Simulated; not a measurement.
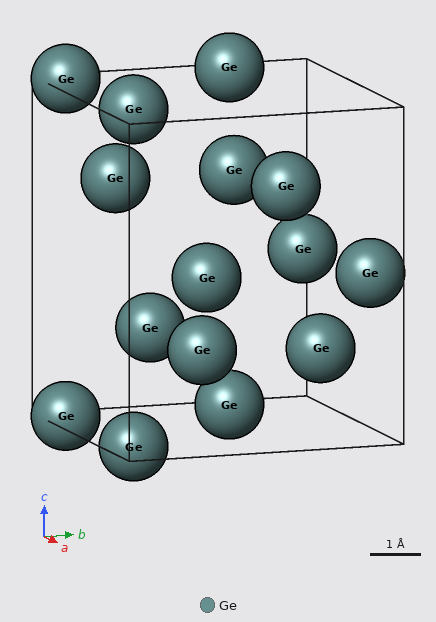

Figure 1. The input geometry (spheres-only view of the cell of the calculation, seen slightly off an axis).

**Ge: geometry relaxation (part 1 of 2)**

System: Ge (12 atoms in the cell).
Method: DFT, PBE, plane-wave PAW, default files, scalar-relativistic, frozen cores, no spin polarisation.

Its volume is 0.98 times that of the source entry. It belongs to a series of runs on one base structure; here: volume scaled by 0.98, ions relaxed.

Log:
```
Warning: output.stress: scf.convergence.dr2_threshold = 1e-7 eV (the SCF's general default) is looser than the 1.2e-9 eV advised for a printed stress (1e-10 eV for each atom of the cell: 12). What an SCF threshold leaves in a stress goes as its square root, and in the free energy as the threshold itself, and one threshold admits the most on a small cell: of the crystals measured, under no hybrid functional and no lock of the moments, on runs that ended without the residual-converged pass, on stresses that held no estimate of that error, the worst erred by over 100 MPa in a component at 1e-7 eV an atom and by under 5 at 1e-10. Every solve of this run answers to scf.convergence.dr2_threshold, and the tensor of one is reported: a single SCF on the reported geometry and on this run's grids (its basis.xc_grid and basis.ecutrho_ratio typed), with scf.convergence.dr2_threshold at 1.2e-9 eV or tighter, prints it and tightens no other solve. Else set scf.convergence.dr2_threshold to 1.2e-9 eV or tighter. The threshold is an SCF's pass mark: one that does not reach it within its budget of iterations ends unconverged, or closes short of it on a stop that the run arms, and scf.convergence.dr2_threshold's page says what that costs each kind of run
Engine: dft, x86_64-unknown-linux-gnu
Pseudopotentials: kind: paw
Pseudopotential: Ge, paw, valence charge 14, recommended cutoff 420 eV (normal), Ge.paw
Functional definition: PBE
  parameter kappa = 0.804
  parameter beta = 0.06672455060314922
  exchange = pbe_x(kappa = kappa, mu = beta*pi^2/3)
  correlation = pbe_c(beta = beta)
Crystal: 12 atoms, lattice volume = 240.542 Å³
Basis set: ecut = 420 eV, 4675 PW (Γ), exchange–correlation on 80×80×96 points (8 copies of the dense FFT grid, shifted against one another)
Bands: 101, of which v1, the nominal top of the filled ones, is band 84 counted from 1 (83 counted from 0)
Symmetry: 8 space group operations
Space group: P43212 (ITA 96), of the structure as read, at distance tolerance 6.2e-5 Å
k-points: 60 of 448 (time reversal used)
Non-local potential: Ge, projectors of the file, l = 0: 2, l = 1: 2, l = 2: 3, l = 3: 1
PAW form: soft (Blöchl's): semilocal exchange-correlation on the pseudo side does not see the compensation charge
PAW one-centre angular grid: Ge, 590 points (default); XC on 64 Gauss nodes
Initial density: superposition of atomic densities (neutral atoms: chi_scale 0, normalization atom), corrected by the library's trained network
Initial wavefunctions: pseudopotential atomic-orbital guess
Functional: x = pbe(κ = 0.804, μ = 0.2195149727645171), c = pbe(β = 0.06672455060314922)
SCF iter   1: F=—  HF=-51537.870358 eV  |F-HF|=—  |Δ(HF+E_count)|=         —  Δρ=1.66e-3  dr2=4.75e-3  ethr=1.77e-3  ⟨swp⟩=6.0  Hψ=21602  notcnv=0  defer=10
preconditioner: auto → Resta (q_TF=auto, 2.570 Å⁻¹)  ε∞=2.9  [insulator: Δε(μ)=0.643 eV  Ē_g=22.427 eV  σ=0.020 eV  W_gap=1.00  n_scr=80 (ndim 8)  ℏωp=31.0 eV  f_vac=0.000  D(μ)=0.00/eV (n_scr^D=0)  ε∞_Penn≈2.9]
SCF iter   2: F=—  HF=-51537.866029 eV  |F-HF|=—  |Δ(HF+E_count)|=   4.33e-3  Δρ=9.70e-4  dr2=1.59e-3  ethr=2.83e-6  ⟨swp⟩=2.0  Hψ=11213  notcnv=0  defer=370
SCF iter   3: F=—  HF=-51537.866298 eV  |F-HF|=—  |Δ(HF+E_count)|=   2.69e-4  Δρ=4.41e-4  dr2=3.43e-4  ethr=9.47e-7  ⟨swp⟩=2.0  Hψ=10427  notcnv=0  defer=370
SCF iter   4: F=—  HF=-51537.866460 eV  |F-HF|=—  |Δ(HF+E_count)|=   1.62e-4  Δρ=1.34e-4  dr2=2.63e-5  ethr=2.04e-7  ⟨swp⟩=2.0  Hψ=6842  notcnv=0  defer=370
iter 5 did not close the SCF: its close was put off for the readings that it lacked (scf_convergence_deferred on its scf_iter line)
SCF iter   5: F=-51537.866438 eV  HF=-51537.866438 eV  |F-HF|=6.44e-8  |Δ(HF+E_count)|=   2.14e-5  Δρ=1.59e-5  dr2=4.85e-7  ethr=1.57e-8  ⟨swp⟩=2.0  Hψ=10442  notcnv=0  defer=370
SCF iter   6: F=-51537.866438 eV  HF=-51537.866439 eV  |F-HF|=4.35e-7  |Δ(HF+E_count)|=   3.22e-7  Δρ=8.07e-6  dr2=1.44e-7  ethr=2.89e-10  ⟨swp⟩=6.0  Hψ=37150  notcnv=0
SCF 1 converged in 6 iterations: F = -51537.866438 eV  dr2 = 1.44e-7
  greatest PAW one-centre occupation: 0.998 electrons in one spin orbital (limit 2), on the Ge atom at site 8 (counted from 0), in its partial waves of l = 2
relax step   1: F+E_penalty+E_count = -51537.86643826 eV  Δ(F+E_penalty+E_count) = +0.000e0 eV  max|allowed force component| = 5.049e-2 eV/Å  Δτ_max = 0.0000 Å  (6 SCF iters, dr2 threshold 1.00e-5 eV, accepted)
Initial density: handed on by an earlier stage of this run
Initial wavefunctions: those handed on with the density
iter 1 solved again at ethr=1.06e-6 eV; its pass at ethr=3.10e-3 eV (dr2=1.77e-3 eV) is discarded
SCF iter   1: F=—  HF=-51537.870723 eV  |F-HF|=—  |Δ(HF+E_count)|=         —  Δρ=1.26e-3  dr2=1.82e-3  ethr=1.06e-6  ⟨swp⟩=2.0  Hψ=16488  notcnv=0  defer=651
preconditioner: auto → Resta (q_TF=auto, 2.570 Å⁻¹)  ε∞=2.9  [insulator: Δε(μ)=0.626 eV  Ē_g=22.416 eV  σ=0.020 eV  W_gap=1.00  n_scr=80 (ndim 8)  ℏωp=31.0 eV  f_vac=0.000  D(μ)=0.00/eV (n_scr^D=0)  ε∞_Penn≈2.9]
SCF iter   2: F=—  HF=-51537.870594 eV  |F-HF|=—  |Δ(HF+E_count)|=   1.28e-4  Δρ=6.69e-4  dr2=4.99e-4  ethr=1.06e-6  ⟨swp⟩=1.1  Hψ=5419  notcnv=0  defer=651
SCF iter   3: F=—  HF=-51537.870594 eV  |F-HF|=—  |Δ(HF+E_count)|=   6.10e-7  Δρ=5.88e-5  dr2=6.67e-6  ethr=2.97e-7  ⟨swp⟩=2.0  Hψ=6362  notcnv=0  defer=651
SCF iter   4: F=—  HF=-51537.870545 eV  |F-HF|=—  |Δ(HF+E_count)|=   4.83e-5  Δρ=2.12e-5  dr2=8.90e-7  ethr=3.97e-9  ⟨swp⟩=2.0  Hψ=10449  notcnv=0  defer=651
SCF iter   5: F=-51537.870545 eV  HF=-51537.870545 eV  |F-HF|=6.10e-8  |Δ(HF+E_count)|=   8.91e-7  Δρ=7.04e-6  dr2=6.97e-8  ethr=5.95e-11  ⟨swp⟩=6.0  Hψ=37210  notcnv=0
SCF 2 converged in 5 iterations: F = -51537.870545 eV  dr2 = 6.97e-8
  greatest PAW one-centre occupation: 0.998 electrons in one spin orbital (limit 2), on the Ge atom at site 5 (counted from 0), in its partial waves of l = 2
relax step   2: F+E_penalty+E_count = -51537.87054466 eV  Δ(F+E_penalty+E_count) = -4.106e-3 eV  max|allowed force component| = 8.875e-3 eV/Å  Δτ_max = 0.0186 Å  (5 SCF iters, accepted)
```

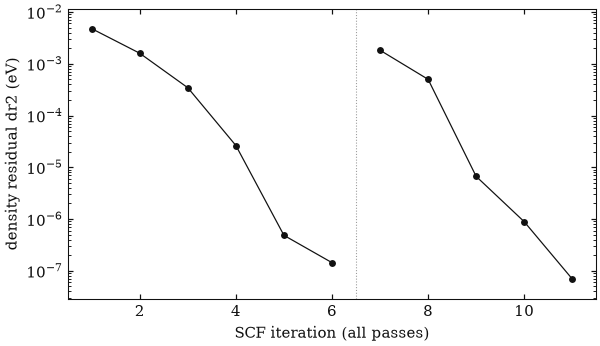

Figure 2. Convergence of the self-consistent field: density residual dr2 against the SCF iteration. The dotted lines part the SCF passes of the relaxation: geometry steps, rejected trials and re-solves on a re-selected basis. The passes take 6 and 5 iterations.

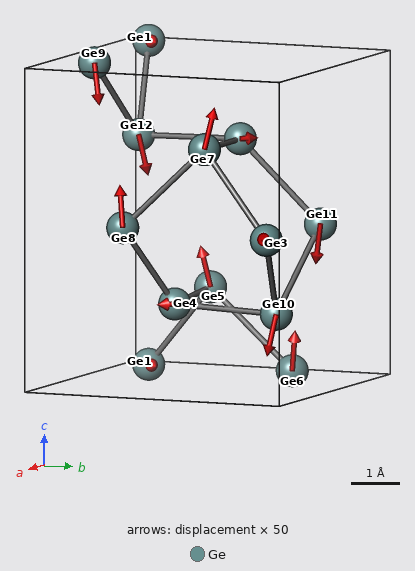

Figure 3. The starting structure with the displacements as red arrows, magnified 50 times (ball-and-stick view of the cell of the calculation, seen slightly off an axis). The largest moves, 0.019 Å, are those of 8 atoms (Ge5, Ge6, Ge7, Ge8 and others). The lattice vectors keep their values. Distances before and after: Ge1–Ge12 2.486 → 2.492 Å, Ge10–Ge11 2.501 → 2.505 Å. The space group stays P4_32_12 (No. 96). Over 1 geometry step the energy falls by 0.3 meV per atom. The largest force component goes from 0.05 to 0.0089 eV/Å. (Atoms are counted from 1 in the order of the input.)

```
NSCF: frozen V_eff on 60 k-points
the search or the solves at the SCF's close seem to have found levels that the self-consistency loop had missed (the run counts 1). By its estimate they hold under 1e-12 electrons; where the run keeps them, the occupations were computed again with them
SCF converged after 5 iterations
Free energy (F): -51537.870545 eV
Harris-Foulkes:  -51537.870545 eV  (|F-HF|=6.10e-8)
Internal energy: -51537.870545 eV  (E = F + TS)
E sigma→0 (E₀):  -51537.870545 eV
Fermi energy:    9.902036 eV
--- Per-component energies (eV) ---
  E_band       = -1529.855918
  E_kinetic    = 1337.881331
  E_local      = -27462.386479  (includes V_loc(G=0)·N_el)
  E_nonlocal   = 5014.348153
  E_hartree    = 12048.260396
  E_xc         = -908.933390
  E_vxc        = -778.020249  (∫ρ·V_xc dr)
  E_paw        = -24229.330032  (= ΣΔE_a)
  E_vpaw       = -3738.211462  (= ΣTr[D̂ρ^β])
  E_aug_tail   = 0.003765  (compensation charges beyond the density's cutoff)
  E_ewald      = -17337.714288
  E_smearing   = -0.000000  (= −TS)
  E_closure    = 0.000000  (closes the sum)
  Σ components = -51537.870545   (vs F -51537.870545, Δ=0.00e0)
--- Forces (eV/Å), atoms counted from 1 ---
  atom   1  Ge     0.00278870     0.00278870     0.00000000
  atom   2  Ge    -0.00278870     0.00278870     0.00000000
  atom   3  Ge    -0.00278870    -0.00278870     0.00000000
  atom   4  Ge     0.00278870    -0.00278870     0.00000000
  atom   5  Ge     0.00692145    -0.00887533     0.00214114
  atom   6  Ge     0.00887533     0.00692145     0.00214114
  atom   7  Ge    -0.00692145     0.00887533     0.00214114
  atom   8  Ge    -0.00887533    -0.00692145     0.00214114
  atom   9  Ge     0.00692145     0.00887533    -0.00214114
  atom  10  Ge     0.00887533    -0.00692145    -0.00214114
  atom  11  Ge    -0.00692145    -0.00887533    -0.00214114
  atom  12  Ge    -0.00887533     0.00692145    -0.00214114
  max |Σ_I F_I| component: 9.37e-17 eV/Å
--- Stress (GPa, compression-positive) ---
        4.723489       0.000000       0.000000
        0.000000       4.723489       0.000000
        0.000000       0.000000       3.752461
  P = ⅓ Tr σ = 4.3998 GPa (43.998 kbar)
--- PAW observables at the nuclei: V_zz in 10²¹ V/m², potentials from the cell's mean, atoms counted from 1 ---
  atom   1  Ge V_zz =    +4.201211   η = 0.7982   by run symmetry: allowed   C_q = -19.9106 MHz
            electrostatic potential = -4323.279784 V   contact ρ = none
  atom   2  Ge V_zz =    +4.201211   η = 0.7982   by run symmetry: allowed   C_q = -19.9106 MHz
            electrostatic potential = -4323.279784 V   contact ρ = none
  atom   3  Ge V_zz =    +4.201211   η = 0.7982   by run symmetry: allowed   C_q = -19.9106 MHz
            electrostatic potential = -4323.279784 V   contact ρ = none
  atom   4  Ge V_zz =    +4.201211   η = 0.7982   by run symmetry: allowed   C_q = -19.9106 MHz
            electrostatic potential = -4323.279784 V   contact ρ = none
  atom   5  Ge V_zz =    +5.798095   η = 0.8671   by run symmetry: allowed   C_q = -27.4787 MHz
            electrostatic potential = -4323.247546 V   contact ρ = none
  atom   6  Ge V_zz =    +5.798095   η = 0.8671   by run symmetry: allowed   C_q = -27.4787 MHz
            electrostatic potential = -4323.247546 V   contact ρ = none
  atom   7  Ge V_zz =    +5.798095   η = 0.8671   by run symmetry: allowed   C_q = -27.4787 MHz
            electrostatic potential = -4323.247546 V   contact ρ = none
  atom   8  Ge V_zz =    +5.798095   η = 0.8671   by run symmetry: allowed   C_q = -27.4787 MHz
            electrostatic potential = -4323.247546 V   contact ρ = none
  atom   9  Ge V_zz =    +5.798095   η = 0.8671   by run symmetry: allowed   C_q = -27.4787 MHz
            electrostatic potential = -4323.247546 V   contact ρ = none
  atom  10  Ge V_zz =    +5.798095   η = 0.8671   by run symmetry: allowed   C_q = -27.4787 MHz
            electrostatic potential = -4323.247546 V   contact ρ = none
  atom  11  Ge V_zz =    +5.798095   η = 0.8671   by run symmetry: allowed   C_q = -27.4787 MHz
            electrostatic potential = -4323.247546 V   contact ρ = none
  atom  12  Ge V_zz =    +5.798095   η = 0.8671   by run symmetry: allowed   C_q = -27.4787 MHz
            electrostatic potential = -4323.247546 V   contact ρ = none
--- Band table (eV; the first three rows and the last of 60) ---
  k-point 0: bands = ["-14.7615", "-14.7344", "-14.7344", "-14.7175", "-14.7171", "-14.7171", "-14.7069", "-14.6960", "-14.6917", "-14.6917", "-14.6909", "-14.6877", "-14.6856", "-14.6567", "-14.6466", "-14.6446", "-14.6446", "-14.6198", "-14.6165", "-14.6165", "-14.6116", "-14.6116", "-14.6054", "-14.6047", "-14.5834", "-14.5804", "-14.5786", "-14.5786", "-14.5711", "-14.5562", "-14.5562", "-14.5463", "-14.5459", "-14.5311", "-14.5311", "-14.5196", "-14.5175", "-14.5175", "-14.5168", "-14.5135", "-14.5130", "-14.4865", "-14.4865", "-14.4846", "-14.4648", "-14.4648", "-14.4530", "-14.4530", "-14.4469", "-14.4429", "-14.4381", "-14.4217", "-14.4164", "-14.4164", "-14.4094", "-14.4077", "-14.4052", "-14.3740", "-14.3740", "-14.3601", "-3.0520", "-0.4961", "-0.4961", "0.3903", "0.8653", "0.8653", "1.0148", "3.2548", "3.7970", "3.7970", "3.9308", "4.2859", "5.5903", "5.8937", "5.8937", "6.0681", "6.4390", "6.6548", "6.6548", "7.8709", "8.5282", "8.5748", "8.5748", "9.3467", "11.0224", "11.3306", "11.3306", "12.1237", "12.7389", "13.2904", "13.4177", "13.8925", "13.8925", "13.9877", "14.4732", "14.4732", "15.7588", "15.8009", "16.2165", "16.2165", "16.3339"]
  k-point 1: bands = ["-14.7615", "-14.7429", "-14.7262", "-14.7169", "-14.7168", "-14.7162", "-14.7075", "-14.6955", "-14.6955", "-14.6951", "-14.6923", "-14.6889", "-14.6759", "-14.6545", "-14.6454", "-14.6443", "-14.6429", "-14.6217", "-14.6196", "-14.6168", "-14.6105", "-14.6086", "-14.6064", "-14.6057", "-14.5865", "-14.5852", "-14.5776", "-14.5770", "-14.5680", "-14.5612", "-14.5520", "-14.5519", "-14.5441", "-14.5321", "-14.5266", "-14.5238", "-14.5189", "-14.5178", "-14.5146", "-14.5134", "-14.5087", "-14.4895", "-14.4845", "-14.4827", "-14.4706", "-14.4583", "-14.4547", "-14.4504", "-14.4483", "-14.4440", "-14.4399", "-14.4230", "-14.4171", "-14.4143", "-14.4136", "-14.4051", "-14.4017", "-14.3771", "-14.3712", "-14.3606", "-2.9948", "-1.1017", "0.0795", "0.4020", "0.6796", "1.0398", "1.1776", "2.9882", "3.4798", "4.0163", "4.0654", "4.2304", "5.3403", "5.4580", "6.2845", "6.4020", "6.7149", "6.7270", "6.9740", "7.7054", "8.2692", "8.4983", "8.7118", "8.9967", "11.3207", "11.4205", "11.6398", "12.3138", "12.5603", "12.7264", "12.8680", "13.0863", "13.6375", "13.9308", "15.2939", "15.3143", "15.3804", "15.8141", "16.0908", "16.5161", "16.5676"]
```

The run behind this (12 atoms in its input) needed 90 s of wall time on 4 threads of Intel Xeon Platinum 8259CL (Skylake/Cascade Lake), with a peak memory of 1.8 GiB. Launch command: `dft run input.yaml --threads 4 --pin off --max-ram 8192MiB --backend cpu --events-out ev --progress --plain --runs-dir out`. The host was shared, and the program was a development build.
